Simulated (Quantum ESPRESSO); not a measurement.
# Angle-resolved view of the (110) face of CsCl-type AlRu (12-atom slab), part 2 of 4

Wanted: the bands by layer, the work function or ionisation potential, and valence spectra of the (110) face of CsCl-type AlRu (12-atom slab).

Quantum ESPRESSO 7.5; DFT, PBEsol, plane waves, ultrasoft GBRV pseudopotentials, scalar-relativistic.

So far: The starting structure; Relaxation.

**3. Self-consistent run**

The self-consistent run comes first.

scf.in reads:

```
&control
  calculation = 'scf'
  prefix = 'pes'
  outdir = './tmp'
  pseudo_dir = './pp'
  tprnfor = .true.
/
&system
  ibrav = 0
  nat = 12
  ntyp = 2
  ecutwfc = 40.0
  ecutrho = 200.0
  occupations = 'smearing'
  nbnd = 68
  smearing = 'fd'
  degauss = 0.00367
/
&electrons
  conv_thr = 7.2e-08
  mixing_beta = 0.3
  electron_maxstep = 120
  mixing_mode = 'local-TF'
/
ATOMIC_SPECIES
Al 26.9815 al_pbesol_v1.uspp.F.UPF
Ru 101.0700 ru_pbesol_v1.2.uspp.F.UPF
CELL_PARAMETERS angstrom
 2.991600160 0.000000000 0.000000000
 0.000000000 4.230762830 0.000000000
 0.000000000 0.000000000 26.576906120
ATOMIC_POSITIONS crystal
Al 1.000000000 0.000000000 0.697113980
Ru 0.500000000 0.500000000 0.696257730
Al 1.000000000 0.500000000 0.618346020
Ru 0.500000000 0.000000000 0.618051630
Al 1.000000000 0.000000000 0.539797350
Ru 0.500000000 0.500000000 0.539797350
Al 1.000000000 0.500000000 0.460202650
Ru 0.500000000 0.000000000 0.460202650
Al 1.000000000 0.000000000 0.381653980
Ru 0.500000000 0.500000000 0.381948370
Al 1.000000000 0.500000000 0.302886020
Ru 0.500000000 0.000000000 0.303742270
K_POINTS automatic
12 10 1 0 0 0
```

Command:

```console
> OMP_NUM_THREADS=1 mpirun -n 4 pw.x -nk 4 -in scf.in > scf.out
```

Output:

```text
[banner, memory and clock lines left out]
Program PWSCF v.7.5 starts

          URL

     Message from routine setup:
     using ibrav=0 with symmetry is DISCOURAGED, use correct ibrav instead

     G-vector sticks info

     bravais-lattice index     =            0
     lattice parameter (alat)  =       5.6533  a.u.
     unit-cell volume          =    2269.9864 (a.u.)^3
     number of atoms/cell      =           12
     number of atomic types    =            2
     number of electrons       =       114.00
     number of Kohn-Sham states=           68
     kinetic-energy cutoff     =      40.0000  Ry
     charge density cutoff     =     200.0000  Ry
     scf convergence threshold =      7.2E-08
     mixing beta               =       0.3000
     number of iterations used =            8  local-TF  mixing
     Exchange-correlation= SLA  PW   PSX  PSC
                           (   1   4  10   8   0   0   0)

     celldm(1)=   5.653305  celldm(2)=   0.000000  celldm(3)=   0.000000
     celldm(4)=   0.000000  celldm(5)=   0.000000  celldm(6)=   0.000000

     crystal axes: (cart. coord. in units of alat)
               a(1) = (   1.000000   0.000000   0.000000 )
               a(2) = (   0.000000   1.414214   0.000000 )
               a(3) = (   0.000000   0.000000   8.883843 )

     reciprocal axes: (cart. coord. in units 2 pi/alat)
               b(1) = (  1.000000  0.000000  0.000000 )
               b(2) = (  0.000000  0.707107  0.000000 )
               b(3) = (  0.000000  0.000000  0.112564 )

     PseudoPot. # 1 for Al read from file:
     ./pp/al_pbesol_v1.uspp.F.UPF
     Pseudo is Ultrasoft + core correction, Zval =  3.0
     Generated by new atomic code, or converted to UPF format
     Using radial grid of  893 points,  3 beta functions with:
                l(1) =   0
                l(2) =   1
                l(3) =   2
     Q(r) pseudized with  8 coefficients,  rinner =    0.900   0.900   0.900
                                                       0.900   0.900

     PseudoPot. # 2 for Ru read from file:
     ./pp/ru_pbesol_v1.2.uspp.F.UPF
     Pseudo is Ultrasoft + core correction, Zval = 16.0
     Generated by new atomic code, or converted to UPF format
     Using radial grid of  967 points,  6 beta functions with:
                l(1) =   0
                l(2) =   0
                l(3) =   1
                l(4) =   1
                l(5) =   2
                l(6) =   2
     Q(r) pseudized with  8 coefficients,  rinner =    1.300   1.300   1.300
                                                       1.300   1.300

     atomic species   valence    mass     pseudopotential
     Al                3.00    26.98150     Al( 1.00)
     Ru               16.00   101.07000     Ru( 1.00)

      8 Sym. Ops., with inversion, found ( 4 have fractional translation)

   Cartesian axes

     site n.     atom                  positions (alat units)
         1        Al     tau(   1) = (   1.0000000   0.0000000   6.1930511  )
         2        Ru     tau(   2) = (   0.5000000   0.7071070   6.1854444  )
         3        Al     tau(   3) = (   1.0000000   0.7071070   5.4932890  )
         4        Ru     tau(   4) = (   0.5000000   0.0000000   5.4906736  )
         5        Al     tau(   5) = (   1.0000000   0.0000000   4.7954749  )
         6        Ru     tau(   6) = (   0.5000000   0.7071070   4.7954749  )
         7        Al     tau(   7) = (   1.0000000   0.7071070   4.0883681  )
         8        Ru     tau(   8) = (   0.5000000   0.0000000   4.0883681  )
         9        Al     tau(   9) = (   1.0000000   0.0000000   3.3905540  )
        10        Ru     tau(  10) = (   0.5000000   0.7071070   3.3931694  )
        11        Al     tau(  11) = (   1.0000000   0.7071070   2.6907918  )
        12        Ru     tau(  12) = (   0.5000000   0.0000000   2.6983986  )

     number of k points=    42  Fermi-Dirac smearing, width (Ry)=  0.0037
                       cart. coord. in units 2pi/alat
        k(    1) = (   0.0000000   0.0000000   0.0000000), wk =   0.0166667
        k(    2) = (   0.0000000   0.0707107   0.0000000), wk =   0.0333333
        k(    3) = (   0.0000000   0.1414213   0.0000000), wk =   0.0333333
        k(    4) = (   0.0000000   0.2121320   0.0000000), wk =   0.0333333
        k(    5) = (   0.0000000   0.2828426   0.0000000), wk =   0.0333333
        k(    6) = (   0.0000000  -0.3535533   0.0000000), wk =   0.0166667
        k(    7) = (   0.0833333   0.0000000   0.0000000), wk =   0.0333333
        k(    8) = (   0.0833333   0.0707107   0.0000000), wk =   0.0666667
        k(    9) = (   0.0833333   0.1414213   0.0000000), wk =   0.0666667
        k(   10) = (   0.0833333   0.2121320   0.0000000), wk =   0.0666667
        k(   11) = (   0.0833333   0.2828426   0.0000000), wk =   0.0666667
        k(   12) = (   0.0833333  -0.3535533   0.0000000), wk =   0.0333333
        k(   13) = (   0.1666667   0.0000000   0.0000000), wk =   0.0333333
        k(   14) = (   0.1666667   0.0707107   0.0000000), wk =   0.0666667
        k(   15) = (   0.1666667   0.1414213   0.0000000), wk =   0.0666667
        k(   16) = (   0.1666667   0.2121320   0.0000000), wk =   0.0666667
[...]
k(   35) = (   0.4166667   0.2828426   0.0000000), wk =   0.0666667
        k(   36) = (   0.4166667  -0.3535533   0.0000000), wk =   0.0333333
        k(   37) = (  -0.5000000   0.0000000   0.0000000), wk =   0.0166667
        k(   38) = (  -0.5000000   0.0707107   0.0000000), wk =   0.0333333
        k(   39) = (  -0.5000000   0.1414213   0.0000000), wk =   0.0333333
        k(   40) = (  -0.5000000   0.2121320   0.0000000), wk =   0.0333333
        k(   41) = (  -0.5000000   0.2828426   0.0000000), wk =   0.0333333
        k(   42) = (  -0.5000000  -0.3535533   0.0000000), wk =   0.0166667

     Dense  grid:   108241 G-vectors     FFT dimensions: (  25,  36, 240)

     Smooth grid:    77573 G-vectors     FFT dimensions: (  24,  36, 216)

     Initial potential from superposition of free atoms

     starting charge     107.9858, renormalised to     114.0000

     negative rho (up, down):  4.488E-01 0.000E+00
     Starting wfcs are  102 randomized atomic wfcs

     per-process dynamical memory:   220.1 Mb

     Self-consistent Calculation

     iteration #  1     ecut=    40.00 Ry     beta= 0.30
     Davidson diagonalization with overlap
     ethr =  1.00E-02,  avg # of iterations =  2.0

     negative rho (up, down):  4.305E-01 0.000E+00

     total energy              =   -1206.67961733 Ry
     estimated scf accuracy    <      14.47886461 Ry

[...]
iteration # 18     ecut=    40.00 Ry     beta= 0.30
     Davidson diagonalization with overlap
     ethr =  1.18E-10,  avg # of iterations =  2.6

     negative rho (up, down):  4.375E-01 0.000E+00

     End of self-consistent calculation

          k = 0.0000 0.0000 0.0000 (  9651 PWs)   bands (ev):

   -66.5429 -66.5423 -66.5038 -66.4888 -66.4001 -66.4001 -36.6815 -36.6757
   -36.6589 -36.6511 -36.5856 -36.5807 -36.5201 -36.5116 -36.5084 -36.5078
   -36.4605 -36.4524 -36.4502 -36.4429 -36.4042 -36.4037 -36.4001 -36.4001
    -4.2932  -3.6590  -2.6432  -1.5327  -0.7882  -0.7555   1.5070   1.6928
     1.6969   1.7163   1.8183   1.9488   2.2144   2.2358   2.4125   2.9407
     3.5082   3.7035   3.7175   4.0145   4.0739   4.1039   4.1810   4.2798
     4.2875   4.4620   4.4640   4.6363   4.8532   4.8565   4.9604   5.2266
     5.2370   5.3082   5.3495   5.3812   5.3919   5.4084   7.1962   8.0698
     9.0320   9.6464   9.8138  10.1149

          k = 0.0000 0.0707 0.0000 (  9664 PWs)   bands (ev):

   -66.5426 -66.5421 -66.5036 -66.4893 -66.4001 -66.4001 -36.6828 -36.6803
   -36.6578 -36.6539 -36.5845 -36.5815 -36.5165 -36.5125 -36.5081 -36.5075
   -36.4603 -36.4506 -36.4501 -36.4434 -36.4038 -36.4036 -36.4002 -36.4002
    -4.1983  -3.5674  -2.5555  -1.4452  -0.7165  -0.7101   1.3504   1.5491
     1.7139   1.7267   1.7335   1.8793   2.0855   2.2338   2.4968   2.9381
     3.4580   3.7053   3.7355   3.9620   4.0259   4.0309   4.1745   4.2145
     4.2348   4.3809   4.4877   4.6207   4.8005   4.8540   5.0004   5.1817
     5.1887   5.2961   5.4087   5.4102   5.4260   5.4407   7.1975   7.8597
     8.5692   9.3964   9.7232   9.9026

          k = 0.0000 0.1414 0.0000 (  9696 PWs)   bands (ev):

[...]
7.9748   8.5945   9.6680   9.9935

          k = 0.0000 0.2121 0.0000 (  9748 PWs)   bands (ev):

[...]
7.7440   8.0773   9.0603  10.1501

          k = 0.0000 0.2828 0.0000 (  9750 PWs)   bands (ev):

[...]
7.8902   8.1388   8.5562   9.3982

          k = 0.0000-0.3536 0.0000 (  9740 PWs)   bands (ev):

[...]
8.1476   8.1476   8.7177   8.7177

          k = 0.0833 0.0000 0.0000 (  9663 PWs)   bands (ev):

[...]
9.3090   9.7609   9.9137  10.3722

          k = 0.0833 0.0707 0.0000 (  9678 PWs)   bands (ev):

[...]
8.7854   9.5968   9.8395  10.0081

          k = 0.0833 0.1414 0.0000 (  9709 PWs)   bands (ev):

[...]
8.1096   8.7543   9.8313  10.1155

          k = 0.0833 0.2121 0.0000 (  9730 PWs)   bands (ev):

[...]
7.8732   8.1824   9.2063  10.3467

          k = 0.0833 0.2828 0.0000 (  9746 PWs)   bands (ev):

[...]
7.9582   8.3378   8.6865   9.6109

          k = 0.0833-0.3536 0.0000 (  9738 PWs)   bands (ev):

[...]
8.2493   8.2493   8.9373   8.9373

          k = 0.1667 0.0000 0.0000 (  9655 PWs)   bands (ev):

[...]
9.6945  10.0028  10.1001  10.1867

          k = 0.1667 0.0707 0.0000 (  9699 PWs)   bands (ev):

[...]
9.2893   9.8168   9.9600  10.1845

          k = 0.1667 0.1414 0.0000 (  9712 PWs)   bands (ev):

[...]
8.4223   9.0828   9.9371  10.4341

          k = 0.1667 0.2121 0.0000 (  9711 PWs)   bands (ev):

[...]
8.2903   8.4059   9.4967  10.7162

          k = 0.1667 0.2828 0.0000 (  9704 PWs)   bands (ev):

[...]
k = 0.1667-0.3536 0.0000 (  9686 PWs)   bands (ev):

[...]
k = 0.2500 0.0000 0.0000 (  9699 PWs)   bands (ev):

[...]
k = 0.2500-0.3536 0.0000 (  9718 PWs)   bands (ev):

[...]
k = 0.3333 0.1414 0.0000 (  9656 PWs)   bands (ev):

[...]
k = 0.3333 0.2121 0.0000 (  9682 PWs)   bands (ev):

[...]
k = 0.3333 0.2828 0.0000 (  9703 PWs)   bands (ev):

[...]
k = 0.3333-0.3536 0.0000 (  9706 PWs)   bands (ev):

[...]
k = 0.4167 0.0000 0.0000 (  9698 PWs)   bands (ev):

[...]
k = 0.4167 0.0707 0.0000 (  9681 PWs)   bands (ev):

[...]
k = 0.4167 0.1414 0.0000 (  9680 PWs)   bands (ev):

[...]
k = 0.4167 0.2121 0.0000 (  9681 PWs)   bands (ev):

[...]
k = 0.4167 0.2828 0.0000 (  9699 PWs)   bands (ev):

[...]
7.8287   8.2267   9.1208   9.1467

          k = 0.4167-0.3536 0.0000 (  9688 PWs)   bands (ev):

[...]
8.0432   8.0432   9.0010   9.0010

          k =-0.5000 0.0000 0.0000 (  9660 PWs)   bands (ev):

[...]
8.2472   8.7146   9.0054   9.5378

          k =-0.5000 0.0707 0.0000 (  9678 PWs)   bands (ev):

[...]
8.3414   8.5793   8.8329   9.6819

          k =-0.5000 0.1414 0.0000 (  9690 PWs)   bands (ev):

[...]
7.9453   8.2047   8.8860   9.6432

          k =-0.5000 0.2121 0.0000 (  9714 PWs)   bands (ev):

[...]
7.4518   7.7749   9.2204   9.3579

          k =-0.5000 0.2828 0.0000 (  9712 PWs)   bands (ev):

[...]
7.4736   7.6089   8.9522   8.9601

          k =-0.5000-0.3536 0.0000 (  9688 PWs)   bands (ev):

   -66.5246 -66.5246 -66.4825 -66.4825 -66.3853 -66.3853 -36.7093 -36.7093
   -36.6772 -36.6772 -36.6569 -36.6569 -36.6432 -36.6432 -36.5981 -36.5981
   -36.5602 -36.5602 -36.4840 -36.4840 -36.4248 -36.4248 -36.3798 -36.3798
    -0.7621  -0.7621  -0.5050  -0.5050   0.0217   0.0217   1.4650   1.4650
     1.9351   1.9351   2.1262   2.1262   2.4844   2.4844   2.8506   2.8506
     3.2497   3.2497   3.6125   3.6125   3.8023   3.8023   3.8208   3.8208
     4.4347   4.4347   4.5703   4.5703   4.5972   4.5972   4.9240   4.9240
     5.4272   5.4272   5.9352   5.9352   6.5546   6.5546   7.0945   7.0945
     7.5248   7.5248   8.7789   8.7789

     the Fermi energy is     5.2690 ev

!    total energy              =   -1205.72016244 Ry
     estimated scf accuracy    <       0.00000004 Ry
     smearing contrib. (-TS)   =      -0.00664443 Ry
     internal energy E=F+TS    =   -1205.71351801 Ry

     The total energy is F=E-TS. E is the sum of the following terms:
     one-electron contribution =   -8975.80861605 Ry
     hartree contribution      =    4505.62340368 Ry
     xc contribution           =    -180.89523752 Ry
     ewald contribution        =    3445.36693188 Ry

     convergence has been achieved in  18 iterations

     negative rho (up, down):  4.375E-01 0.000E+00

     Forces acting on atoms (cartesian axes, Ry/au):

     atom    1 type  1   force =     0.00000000    0.00000000   -0.00136574
     atom    2 type  2   force =     0.00000000    0.00000000   -0.00012982
     atom    3 type  1   force =     0.00000000    0.00000000   -0.00053455
     atom    4 type  2   force =     0.00000000    0.00000000    0.00196117
     atom    5 type  1   force =     0.00000000    0.00000000   -0.00337831
     atom    6 type  2   force =     0.00000000    0.00000000   -0.00451457
     atom    7 type  1   force =     0.00000000    0.00000000    0.00337831
     atom    8 type  2   force =     0.00000000    0.00000000    0.00451457
     atom    9 type  1   force =     0.00000000    0.00000000    0.00053455
     atom   10 type  2   force =     0.00000000    0.00000000   -0.00196117
     atom   11 type  1   force =     0.00000000    0.00000000    0.00136574
     atom   12 type  2   force =     0.00000000    0.00000000    0.00012982

     Total force =     0.008696     Total SCF correction =     0.001080
     SCF correction compared to forces is large: reduce conv_thr to get better values

     XML data file, charge density, pseudopotentials, collected wavefunctions

                                        0.00s GPU  (     851 calls)
```

Wall time 5.3 min (4 MPI ranks of Arm Neoverse V1, shared host); 21 min of CPU time.

Numbers from this step:

| Property | Result |
| --- | --- |
| free energy | -16404.6585 eV |
| Fermi energy | 5.269 eV |

**4. Planar potential and vacuum level**

pp.x writes the bare plus Hartree potential and average.x takes its planar mean, whose flat part in the vacuum is the vacuum level.

pp.in reads:

```
&inputpp
  prefix = 'pes'
  outdir = './tmp'
  filplot = 'v.dat'
  plot_num = 11
/
```

average.in reads:

```
1
v.dat
1.0
400
3
3.779
```

Command:

```console
> OMP_NUM_THREADS=1 pp.x -in pp.in > pp.out
> OMP_NUM_THREADS=1 average.x < average.in > average.out
```

Output:

```text
[banner, memory and clock lines left out]
Program POST-PROC v.7.5 starts

          URL

     ./tmp/pes.save/

     IMPORTANT: XC functional enforced from input :
     Exchange-correlation= PBESOL
                           (   1   4  10   8   0   0   0)
     Any further DFT definition will be discarded
     Please, verify this is what you really want

     G-vector sticks info

     negative rho (up, down):  4.375E-01 0.000E+00

     Calling punch_plot, plot_num =  11
     Writing data to file  v.dat
     Message from routine chdens:
     namelist plot not found or invalid, exiting
```

Run time: 2.1 s. Hardware: 1 MPI rank.

This step gave:

| Item | Value |
| --- | --- |
| work function, upper face | 4.796 eV |
| work function, lower face | 4.796 eV |

The planar mean, electrostatic potential oscillates, so the rows of the table below give means over windows of 2.09 Å about each position, cut where the curve ends. Its maxima inside the range that stand out by 2 % of the span (Å: eV): 9.1: -1.53, 11.2: -1.56, 13.3: -1.31, 15.4: -1.56, 17.5: -1.53. Its minima: 8.0: -31.1, 10.2: -31.2, 12.2: -31.2, 14.4: -31.2, 16.4: -31.2, 18.5: -31.1.

From the Fermi level. Planar mean, electrostatic potential against z; means over each step:

```csv
z (Å),"planar mean, electrostatic potential (eV)"
1.04,4.80
3.13,4.80
5.22,4.68
7.31,-9.54
9.40,-13.8
11.49,-13.8
13.58,-13.4
15.67,-13.8
17.77,-13.8
19.85,-0.366
21.95,4.77
24.03,4.80
26.12,4.80
```

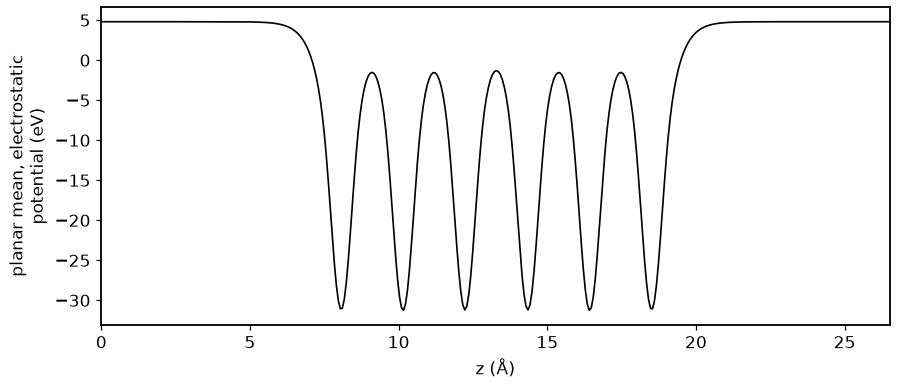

Planar mean, electrostatic potential, plotted against z.

(Continued in part 3 of 4.)

[Logs are printed without paths, hosts, clocks, repeated set-up lines and the standing remarks that a program may print on its own settings, such as how far it seeks lower states.]

[Hosts, paths, dates, database ids (printed as entryN), source tags and the programs' standing remarks are cut or masked in the printed files.]

[Maps of the electrostatic potential energy from the unnamed code leave out the sawtooth potential of an applied field or a dipole correction, so their vacuum need not be flat; work functions include it.]
